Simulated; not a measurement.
**SrIn2O4 (Pnma): relaxation for a chemical potential**

Aim: the relaxed structure and energy per atom of SrIn2O4 (Pnma), a reference for formation energies.

Calculated with an electronic-structure code; plane-wave PAW DFT, PBEsol; relaxation of a reference phase for chemical potentials; PAW set soft_1.

## 1. Starting point

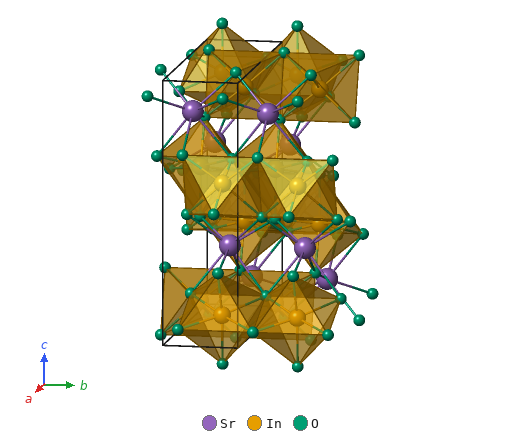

The starting structure, seen slightly off an axis (strontium purple, indium orange, oxygen teal). 1×2×1 cells are drawn. Some periodic images of atoms are drawn too.

## 2. Reference phase

Cell and atoms are relaxed together, until forces and stress fall under their thresholds.

Input file pbesol/input.yaml:

```yaml
crystal:
  lattice:
    - [9.8640907, 0.0, 0.0]
    - [0.0, 3.2818812, 0.0]
    - [0.0, 0.0, 11.5521537]
  atoms:
    - { symbol: Sr, position: [0.75586841, 0.75, 0.34733488] }
    - { symbol: Sr, position: [0.24413159, 0.25, 0.65266512] }
    - { symbol: Sr, position: [0.25586841, 0.75, 0.15266512] }
    - { symbol: Sr, position: [0.74413159, 0.25, 0.84733488] }
    - { symbol: In, position: [0.41865363, 0.75, 0.89388112] }
    - { symbol: In, position: [0.58134637, 0.25, 0.10611888] }
    - { symbol: In, position: [0.91865363, 0.75, 0.60611888] }
    - { symbol: In, position: [0.08134637, 0.25, 0.39388112] }
    - { symbol: In, position: [0.43061038, 0.75, 0.38871565] }
    - { symbol: In, position: [0.56938962, 0.25, 0.61128435] }
    - { symbol: In, position: [0.93061038, 0.75, 0.11128435] }
    - { symbol: In, position: [0.06938962, 0.25, 0.88871565] }
    - { symbol: O, position: [0.20664403, 0.75, 0.83338871] }
    - { symbol: O, position: [0.79335597, 0.25, 0.16661129] }
    - { symbol: O, position: [0.70664403, 0.75, 0.66661129] }
    - { symbol: O, position: [0.29335597, 0.25, 0.33338871] }
    - { symbol: O, position: [0.12099433, 0.75, 0.52107154] }
    - { symbol: O, position: [0.87900567, 0.25, 0.47892846] }
    - { symbol: O, position: [0.62099433, 0.75, 0.97892846] }
    - { symbol: O, position: [0.37900567, 0.25, 0.02107154] }
    - { symbol: O, position: [0.52280684, 0.75, 0.2172804] }
    - { symbol: O, position: [0.47719316, 0.25, 0.7827196] }
    - { symbol: O, position: [0.02280684, 0.75, 0.2827196] }
    - { symbol: O, position: [0.97719316, 0.25, 0.7172804] }
    - { symbol: O, position: [0.41925715, 0.75, 0.57450573] }
    - { symbol: O, position: [0.58074285, 0.25, 0.42549427] }
    - { symbol: O, position: [0.91925715, 0.75, 0.92549427] }
    - { symbol: O, position: [0.08074285, 0.25, 0.07450573] }
basis:
  ecutwfc: 420
  xc_grid: 2
hamiltonian:
  xc: pbesol
  pseudopotentials: { kind: paw, paw: { folder: soft_1 }, xc_functional: pbe }
kpoints:
  mp_grid: { grid: [3, 8, 3] }
scf:
  occupations: { method: fermi_dirac, width: 0.01 }
  max_iter: 150
output:
  forces: true
  stress: true
relax:
  f_tol: 0.01
  max_steps: 60
  cell: {}
checkpoint:
  write: "../pbesol.run"
  compress: false
  write_wavefunctions: false
  write_every: 100000
```

Command:

```
$ dft run input.yaml --threads 4 --pin off --max-ram 7536MiB --backend cpu --events-out ev --progress --plain --runs-dir out
```

Numbers of over 12 decimals in the logs are rounded to 6 here.

The log of the run:

```text
[... repeated set-up lines and file paths are left out, and long positions are rounded to six places ...]
Engine: dft, aarch64-unknown-linux-gnu
Pseudopotentials: kind: paw
Pseudopotential: Sr, paw, valence charge 10, recommended cutoff 420 eV (normal), soft_1/Sr.paw
Pseudopotential: In, paw, valence charge 13, recommended cutoff 420 eV (normal), soft_1/In.paw
Pseudopotential: O, paw, valence charge 6, recommended cutoff 420 eV (normal), soft_1/O.paw
Functional definition: PBEsol
  exchange = pbesol_x
  correlation = pbesol_c
Crystal: 28 atoms, lattice volume = 373.975 Å³
Basis set: ecut = 420 eV, 7325 PW (Γ), exchange–correlation on 144×48×160 points (8 copies of the dense FFT grid, shifted against one another)
Bands: 148, of which v1, the nominal top of the filled ones, is band 120 counted from 1 (119 counted from 0)
Symmetry: 8 space group operations
Space group: Pnma (ITA 62), of the structure as read, at distance tolerance 7.2e-5 Å
k-points: 20 of 72
Non-local potential: Sr, projectors of the file, l = 0: 3, l = 1: 2, l = 2: 2
Non-local potential: In, projectors of the file, l = 0: 2, l = 1: 2, l = 2: 2, l = 3: 1
Non-local potential: O, projectors of the file, l = 0: 2, l = 1: 2, l = 2: 1
PAW form: soft (Blöchl's): semilocal exchange-correlation on the pseudo side does not see the compensation charge
PAW frozen core: Sr, regenerated for the run's functional, and the local potential with it (the file was generated under x = pbe(κ = 0.804, μ = 0.219515), c = pbe(β = 0.066725))
PAW frozen core: In, regenerated for the run's functional, and the local potential with it (the file was generated under x = pbe(κ = 0.804, μ = 0.219515), c = pbe(β = 0.066725))
PAW frozen core: O, regenerated for the run's functional, and the local potential with it (the file was generated under x = pbe(κ = 0.804, μ = 0.219515), c = pbe(β = 0.066725))
PAW one-centre angular grid: Sr, 110 points (default); XC on 64 Gauss nodes
PAW one-centre angular grid: In, 590 points (default); XC on 64 Gauss nodes
PAW one-centre angular grid: O, 110 points (default); XC on 64 Gauss nodes
Initial density: superposition of atomic densities (chi_scale 0.1, normalization cell, long waves kept (reshape's long-wave potential 0.03 eV rms))
Initial wavefunctions: pseudopotential atomic-orbital guess
Functional: x = pbesol(κ = 0.804, μ = 0.123457), c = pbesol(β = 0.046)
SCF iter   1: F=—  HF=-67169.032110 eV  |F-HF|=—  |Δ(HF+E_count)|=         —  Δρ=6.79e-2  dr2=2.04e1  ethr=3.10e-3  ⟨swp⟩=8.7  Hψ=15421  notcnv=0  defer=127
preconditioner: auto → Resta (q_TF=auto, 2.534 Å⁻¹)  ε∞=4.8  [insulator: Δε(μ)=1.590 eV  Ē_g=15.078 eV  σ=0.010 eV  W_gap=1.00  n_scr=104 (ndim 8)  ℏωp=29.2 eV  f_vac=0.000  D(μ)=0.00/eV (n_scr^D=0)  ε∞_Penn≈4.8]
SCF iter   2: F=—  HF=-67164.429541 eV  |F-HF|=—  |Δ(HF+E_count)|=    4.60e0  Δρ=3.03e-2  dr2=5.54e0  ethr=3.10e-3  ⟨swp⟩=3.3  Hψ=5772  notcnv=0  defer=415
SCF iter   3: F=—  HF=-67162.691277 eV  |F-HF|=—  |Δ(HF+E_count)|=    1.74e0  Δρ=7.99e-3  dr2=3.73e-1  ethr=2.31e-3  ⟨swp⟩=3.2  Hψ=6400  notcnv=0  defer=439
SCF iter   4: F=—  HF=-67162.605914 eV  |F-HF|=—  |Δ(HF+E_count)|=   8.54e-2  Δρ=2.17e-3  dr2=1.95e-2  ethr=1.56e-4  ⟨swp⟩=3.4  Hψ=5223  notcnv=0  defer=439
SCF iter   5: F=—  HF=-67162.606953 eV  |F-HF|=—  |Δ(HF+E_count)|=   1.04e-3  Δρ=4.12e-4  dr2=7.39e-4  ethr=8.14e-6  ⟨swp⟩=2.8  Hψ=5126  notcnv=0  defer=439
SCF iter   6: F=—  HF=-67162.607121 eV  |F-HF|=—  |Δ(HF+E_count)|=   1.67e-4  Δρ=1.44e-4  dr2=9.85e-5  ethr=3.08e-7  ⟨swp⟩=2.0  Hψ=4260  notcnv=0  defer=439
SCF iter   7: F=—  HF=-67162.607450 eV  |F-HF|=—  |Δ(HF+E_count)|=   3.29e-4  Δρ=3.38e-5  dr2=4.96e-6  ethr=4.10e-8  ⟨swp⟩=2.0  Hψ=4544  notcnv=0  defer=439
SCF iter   8: F=—  HF=-67162.607451 eV  |F-HF|=—  |Δ(HF+E_count)|=   8.90e-7  Δρ=8.03e-6  dr2=2.10e-7  ethr=2.07e-9  ⟨swp⟩=2.0  Hψ=4828  notcnv=0  defer=439
SCF iter   9: F=-67162.607451 eV  HF=-67162.607451 eV  |F-HF|=2.07e-9  |Δ(HF+E_count)|=   5.81e-8  Δρ=1.99e-6  dr2=1.27e-8  ethr=4.17e-11  ⟨swp⟩=4.7  Hψ=10349  notcnv=0
SCF 1 converged in 9 iterations: F = -67162.607451 eV  dr2 = 1.27e-8
  greatest PAW one-centre occupation: 0.990 electrons in one spin orbital (limit 2), on the In atom at site 5 (counted from 0), in its partial waves of l = 2
relax step   1: F+E_penalty+E_count = -67162.60745099 eV  Δ(F+E_penalty+E_count) = +0.000e0 eV  max|allowed force component| = 9.947e-2 eV/Å  Δτ_max = 0.0000 Å  P = -1.482 GPa  Ω = 373.975 Å³  (9 SCF iters, dr2 threshold 1.00e-7 eV, accepted)
[... the SCF cycles and remarks between the steps are left out from here to the last step ...]
relax step   2: F+E_penalty+E_count = -67162.61730885 eV  Δ(F+E_penalty+E_count) = -9.858e-3 eV  max|allowed force component| = 1.649e-1 eV/Å  Δτ_max = 0.0335 Å  P = +1.202 GPa  Ω = 365.978 Å³  energy of the carried Pulay correction = +1.711e-2 eV  (6 SCF iters, dr2 threshold 2.80e-6 eV, rejected (line search))
relax step   3: F+E_penalty+E_count = -67162.64584363 eV  Δ(F+E_penalty+E_count) = -3.839e-2 eV  max|allowed force component| = 1.833e-2 eV/Å  Δτ_max = 0.0199 Å  P = -0.025 GPa  Ω = 369.685 Å³  energy of the carried Pulay correction = +9.132e-3 eV  (8 SCF iters, accepted)
relax step   4: F+E_penalty+E_count = -67162.64622223 eV  Δ(F+E_penalty+E_count) = -3.786e-4 eV  max|allowed force component| = 1.227e-2 eV/Å  Δτ_max = 0.0014 Å  P = -0.001 GPa  Ω = 369.616 Å³  energy of the carried Pulay correction = +9.281e-3 eV  (6 SCF iters, dr2 threshold 3.46e-8 eV, accepted)
relax step   5: F+E_penalty+E_count = -67162.64640255 eV  Δ(F+E_penalty+E_count) = -1.803e-4 eV  max|allowed force component| = 2.131e-3 eV/Å  Δτ_max = 0.0027 Å  P = -0.003 GPa  Ω = 369.608 Å³  energy of the carried Pulay correction = +9.298e-3 eV  (6 SCF iters, dr2 threshold 9.41e-9 eV, accepted)
relax step   6: F+E_penalty+E_count = -67162.63757923 eV  Δ(F+E_penalty+E_count) = +8.823e-3 eV  max|allowed force component| = 2.136e-3 eV/Å  Δτ_max = 0.0000 Å  P = -0.047 GPa  Ω = 369.608 Å³  stress off target by 5.09e-2 GPa  SCF on the basis re-selected at this cell (its energy is not comparable with the rows above)  (8 SCF iters)
relax step   7: F+E_penalty+E_count = -67162.63785023 eV  Δ(F+E_penalty+E_count) = -2.710e-4 eV  max|allowed force component| = 6.694e-4 eV/Å  Δτ_max = 0.0002 Å  P = +0.000 GPa  Ω = 369.490 Å³  energy of the carried Pulay correction = +2.519e-4 eV  (6 SCF iters, dr2 threshold 6.47e-9 eV, accepted)
iter 1 solved again at ethr=4.80e-7 eV; its pass at ethr=3.10e-3 eV (dr2=1.15e-3 eV) is discarded
SCF iter   1: F=—  HF=-67162.637283 eV  |F-HF|=—  |Δ(HF+E_count)|=         —  Δρ=2.77e-6  dr2=6.72e-9  ethr=4.80e-7  ⟨swp⟩=5.7  Hψ=24722  notcnv=0  defer=2
eigensolver tolerance schedule: the retry pair's looser diagonalisation over-reported the residual by 171440.95 of it (diagonalisation noise at an unbounded share of the residual, at the tolerance the schedule requests for it); [...]
SCF iter   2: F=—  HF=-67162.637609 eV  |F-HF|=—  |Δ(HF+E_count)|=   3.26e-4  Δρ=1.56e-6  dr2=2.14e-9  ethr=2.80e-12  ⟨swp⟩=5.0  Hψ=10427  notcnv=0  defer=1
SCF iter   3: F=—  HF=-67162.637609 eV  |F-HF|=—  |Δ(HF+E_count)|=  4.66e-10  Δρ=9.34e-7  dr2=6.86e-10  ethr=1.00e-12  ⟨swp⟩=1.6  Hψ=3878  notcnv=0  defer=1
iter 4 did not close the SCF: its close was put off for the readings that it lacked (scf_convergence_deferred on its scf_iter line)
SCF iter   4: F=-67162.637609 eV  HF=-67162.637609 eV  |F-HF|=0.00e0  |Δ(HF+E_count)|=  4.37e-10  Δρ=1.10e-7  dr2=1.14e-11  ethr=1.00e-12  ⟨swp⟩=1.0  Hψ=2936  notcnv=0  defer=1
iter 5 did not close the SCF: its close was put off for the readings that it lacked (scf_convergence_deferred on its scf_iter line)
SCF iter   5: F=-67162.637609 eV  HF=-67162.637609 eV  |F-HF|=0.00e0  |Δ(HF+E_count)|=  1.46e-11  Δρ=1.48e-8  dr2=6.56e-13  ethr=1.00e-12  ⟨swp⟩=1.0  Hψ=2936  notcnv=0  defer=1
iter 6 did not close the SCF: its close was put off for the readings that it lacked (scf_convergence_deferred on its scf_iter line)
SCF iter   6: F=-67162.637609 eV  HF=-67162.637609 eV  |F-HF|=1.46e-11  |Δ(HF+E_count)|=    0.00e0  Δρ=4.80e-9  dr2=9.10e-14  ethr=1.00e-12  ⟨swp⟩=1.0  Hψ=2936  notcnv=0  defer=1
iter 7 did not close the SCF: its close was put off for the readings that it lacked (scf_convergence_deferred on its scf_iter line)
SCF iter   7: F=-67162.637609 eV  HF=-67162.637609 eV  |F-HF|=2.91e-11  |Δ(HF+E_count)|=  2.91e-11  Δρ=1.87e-9  dr2=1.23e-14  ethr=1.00e-12  ⟨swp⟩=1.0  Hψ=2936  notcnv=0  defer=1
SCF iter   8: F=-67162.637609 eV  HF=-67162.637609 eV  |F-HF|=1.46e-11  |Δ(HF+E_count)|=  1.46e-11  Δρ=5.50e-10  dr2=9.64e-16  ethr=1.00e-12  ⟨swp⟩=1.1  Hψ=5992  notcnv=0
SCF 8 converged in 8 iterations: F = -67162.637609 eV  dr2 = 9.64e-16
relax step   8: F+E_penalty+E_count = -67162.63760898 eV  Δ(F+E_penalty+E_count) = +2.413e-4 eV  max|allowed force component| = 6.697e-4 eV/Å  Δτ_max = 0.0000 Å  P = -0.000 GPa  Ω = 369.490 Å³  stress off target by 1.28e-3 GPa  SCF on the basis re-selected at this cell (its energy is not comparable with the rows above)  (8 SCF iters)
basis re-selected at this cell: Δ(F+E_penalty+E_count) = +2.413e-4 eV, ΔP = -0.001 GPa vs the last step (what re-selecting the basis moved, of the pressure what is left beyond the Pulay correction that the steps carried, after the strain that the cell walked [...]
SCF converged after 8 iterations
Free energy (F): -67162.637609 eV
Harris-Foulkes:  -67162.637609 eV  (|F-HF|=1.46e-11)
Internal energy: -67162.637609 eV  (E = F + TS)
E sigma→0 (E₀):  -67162.637609 eV
Fermi energy:    10.240981 eV
--- Per-component energies (eV) ---
  E_band       = -30.080461
  E_kinetic    = 5398.409174
  E_local      = -14503.575264  (includes V_loc(G=0)·N_el)
  E_nonlocal   = 4427.776602
  E_hartree    = 5281.064617
  E_xc         = -2957.606319
  E_vxc        = -2791.088722  (∫ρ·V_xc dr)
  E_paw        = -46206.122350  (= ΣΔE_a)
  E_vpaw       = -3123.743966  (= ΣTr[D̂ρ^β])
  E_aug_tail   = 0.012482  (compensation charges beyond the density's cutoff)
  E_ewald      = -18605.585776
  E_core_change = 2.989226  (= ΣΔE_core)
  E_smearing   = -0.000000  (= −TS)
  E_closure    = -0.000000  (closes the sum)
  Σ components = -67162.637609   (vs F -67162.637609, Δ=0.00e0)
--- Forces (eV/Å), atoms counted from 1 ---
  atom   1  Sr    -0.00066974    -0.00000000     0.00049049
  atom   2  Sr     0.00066974     0.00000000    -0.00049049
  atom   3  Sr    -0.00066974    -0.00000000    -0.00049049
  atom   4  Sr     0.00066974     0.00000000     0.00049049
  atom   5  In    -0.00026787     0.00000000     0.00003972
  atom   6  In     0.00026787     0.00000000    -0.00003972
  atom   7  In    -0.00026787     0.00000000    -0.00003972
  atom   8  In     0.00026787     0.00000000     0.00003972
  atom   9  In     0.00000109     0.00000000     0.00025822
  atom  10  In    -0.00000109     0.00000000    -0.00025822
  atom  11  In     0.00000109     0.00000000    -0.00025822
  atom  12  In    -0.00000109     0.00000000     0.00025822
  atom  13  O      0.00028629    -0.00000000    -0.00024623
  atom  14  O     -0.00028629    -0.00000000     0.00024623
  atom  15  O      0.00028629     0.00000000     0.00024623
  atom  16  O     -0.00028629     0.00000000    -0.00024623
  atom  17  O      0.00001972    -0.00000000     0.00021239
  atom  18  O     -0.00001972     0.00000000    -0.00021239
  atom  19  O      0.00001972     0.00000000    -0.00021239
  atom  20  O     -0.00001972     0.00000000     0.00021239
  atom  21  O      0.00039116     0.00000000    -0.00020648
  atom  22  O     -0.00039116    -0.00000000     0.00020648
  atom  23  O      0.00039116     0.00000000     0.00020648
  atom  24  O     -0.00039116     0.00000000    -0.00020648
  atom  25  O     -0.00002320    -0.00000000     0.00033450
  atom  26  O      0.00002320    -0.00000000    -0.00033450
  atom  27  O     -0.00002320     0.00000000    -0.00033450
  atom  28  O      0.00002320     0.00000000     0.00033450
  max |Σ_I F_I| component: 8.40e-19 eV/Å
--- Stress (GPa, compression-positive) ---
       -0.001275      -0.000000      -0.000000
       -0.000000      -0.000922       0.000000
       -0.000000       0.000000       0.000827
  P = ⅓ Tr σ = -0.0005 GPa (-0.005 kbar)
--- Relaxed structure (6 steps of the walk, 5 accepted, 2 SCFs on fresh bases) ---
  F+E_penalty+E_count = -67162.63760898 eV   max|allowed force component| = 6.697e-4 eV/Å   (the final SCF, on the basis selected at the relaxed cell)
  cell:  # Å, volume = 369.4901 Å³
    - [9.807975, 0, 0]
    - [0, 3.275457, 0]
    - [0, 0, 11.501423]
  atoms:
    - { symbol: Sr, position: [0.755820, 0.75, 0.347299] }
    - { symbol: Sr, position: [0.244180, 0.25, 0.652701] }
    - { symbol: Sr, position: [0.255820, 0.75, 0.152701] }
    - { symbol: Sr, position: [0.744180, 0.25, 0.847299] }
    - { symbol: In, position: [0.418864, 0.75, 0.893814] }
    - { symbol: In, position: [0.581136, 0.25, 0.106186] }
    - { symbol: In, position: [0.918864, 0.75, 0.606186] }
    - { symbol: In, position: [0.081136, 0.25, 0.393814] }
    - { symbol: In, position: [0.429891, 0.75, 0.388880] }
    - { symbol: In, position: [0.570109, 0.25, 0.611120] }
    - { symbol: In, position: [0.929891, 0.75, 0.111120] }
    - { symbol: In, position: [0.070109, 0.25, 0.888880] }
    - { symbol: O, position: [0.206748, 0.75, 0.831536] }
    - { symbol: O, position: [0.793252, 0.25, 0.168464] }
    - { symbol: O, position: [0.706748, 0.75, 0.668464] }
    - { symbol: O, position: [0.293252, 0.25, 0.331536] }
    - { symbol: O, position: [0.122031, 0.75, 0.521580] }
    - { symbol: O, position: [0.877969, 0.25, 0.478420] }
    - { symbol: O, position: [0.622031, 0.75, 0.978420] }
    - { symbol: O, position: [0.377969, 0.25, 0.021580] }
    - { symbol: O, position: [0.522824, 0.75, 0.217370] }
    - { symbol: O, position: [0.477176, 0.25, 0.782630] }
    - { symbol: O, position: [0.022824, 0.75, 0.282630] }
    - { symbol: O, position: [0.977176, 0.25, 0.717370] }
    - { symbol: O, position: [0.418617, 0.75, 0.574965] }
    - { symbol: O, position: [0.581383, 0.25, 0.425035] }
    - { symbol: O, position: [0.918617, 0.75, 0.925035] }
    - { symbol: O, position: [0.081383, 0.25, 0.074965] }
```

Wall time 2.7 min (4 threads of Arm Neoverse V1, shared host); peak memory 1.8 GiB.

Step by step:

```csv
step,energy less that of the first step (eV),largest force component (eV/Å),pressure (GPa),volume (Å³)
1,0.0000,0.0995,-1.48,373.98
2,-0.0099,0.1649,1.20,365.98
3,-0.0384,0.0183,-0.03,369.69
4,-0.0388,0.0123,0.00,369.62
5,-0.0390,0.0021,0.00,369.61
6,-0.0301,0.0021,-0.05,369.61
7,-0.0304,0.0007,0.00,369.49
8*,-0.0302,0.0007,0.00,369.49
```

Relaxation steps marked * repeat the geometry before them on a plane-wave basis chosen anew for their cell, so energy and pressure can jump there. The log counts 2 steps on a newly chosen plane-wave basis, not all of them marked here; energy and pressure can jump at such steps. Relaxation step 2 was tried and not accepted.

The run keeps the 8 symmetry operations that it works with, so distortions that break them were not tested.

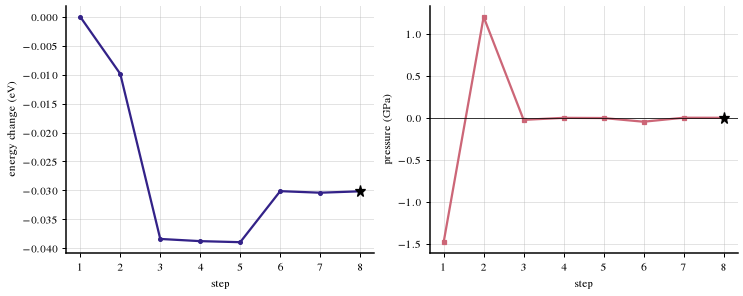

Energy and pressure along the relaxation. Stars mark steps on a basis chosen anew.

```csv
"conventional cell, symmetrised",before,after,change
a (Å),9.864,9.808,-0.6 %
b (Å),3.282,3.275,-0.2 %
c (Å),11.552,11.501,-0.4 %
volume (Å³/atom),13.36,13.20,-1.2 %
```

The atoms that moved most (Å, as changes of fractional coordinates times the final cell):

```csv
atom,dx,dy,dz,length
O16,-0.001,0.000,-0.021,0.021
O14,-0.001,0.000,0.021,0.021
O15,0.001,0.000,0.021,0.021
O13,0.001,0.000,-0.021,0.021
O19,0.010,0.000,-0.006,0.012
O20,-0.010,0.000,0.006,0.012
O17,0.010,0.000,0.006,0.012
O18,-0.010,0.000,-0.006,0.012
```

Final coordinates:

```xyz
28
Lattice="9.8080 0.0000 0.0000 0.0000 3.2755 0.0000 0.0000 0.0000 11.5014" Properties=species:S:1:pos:R:3 pbc="T T T"
Sr    7.4131    2.4566    3.9944
Sr    2.3949    0.8189    7.5070
Sr    2.5091    2.4566    1.7563
Sr    7.2989    0.8189    9.7451
In    4.1082    2.4566   10.2801
In    5.6998    0.8189    1.2213
In    9.0122    2.4566    6.9720
In    0.7958    0.8189    4.5294
In    4.2164    2.4566    4.4727
In    5.5916    0.8189    7.0288
In    9.1203    2.4566    1.2780
In    0.6876    0.8189   10.2234
O     2.0278    2.4566    9.5639
O     7.7802    0.8189    1.9376
O     6.9318    2.4566    7.6883
O     2.8762    0.8189    3.8131
O     1.1969    2.4566    5.9989
O     8.6111    0.8189    5.5025
O     6.1009    2.4566   11.2532
O     3.7071    0.8189    0.2482
O     5.1278    2.4566    2.5001
O     4.6801    0.8189    9.0014
O     0.2239    2.4566    3.2507
O     9.5841    0.8189    8.2508
O     4.1058    2.4566    6.6129
O     5.7022    0.8189    4.8885
O     9.0098    2.4566   10.6392
O     0.7982    0.8189    0.8622
```

This step gave:

```yaml
energy_per_atom_on_the_program_s_zero: -2398.6656 eV
```

The relaxation ends with a largest force component of 6.7e-4 eV/Å and a pressure of 0.00 GPa.

## 3. What came out

| Quantity | Value |
| --- | --- |
| formation energy from Sr (fcc), In (body-centred tetragonal) and O (O2 molecule) | -2.045 eV/atom |
| volume per atom, start and end | 13.36 and 13.20 Å³ |
| cell vectors at the end, lengths | 9.808, 3.275, 11.501 Å |

**Reading.** The cell shrank by 1.2 % in volume. From the first step to the last the energy fell by 0.030 eV, across changes of basis, and the largest move was 0.021 Å (O16 and 3 other atoms alike). The energy per atom is on the program's own zero and has a meaning only in differences between runs alike.

[Logs are printed without paths, hosts, clocks, repeated set-up lines and the standing remarks that a program may print on its own settings, such as how far it seeks lower states.]

[Elemental Th, Pa, Ac and Ra were run at their measured lattice, without relaxation.]

[Hosts, paths, dates, database ids (printed as entryN), source tags and the programs' standing remarks are cut or masked in the printed files.]
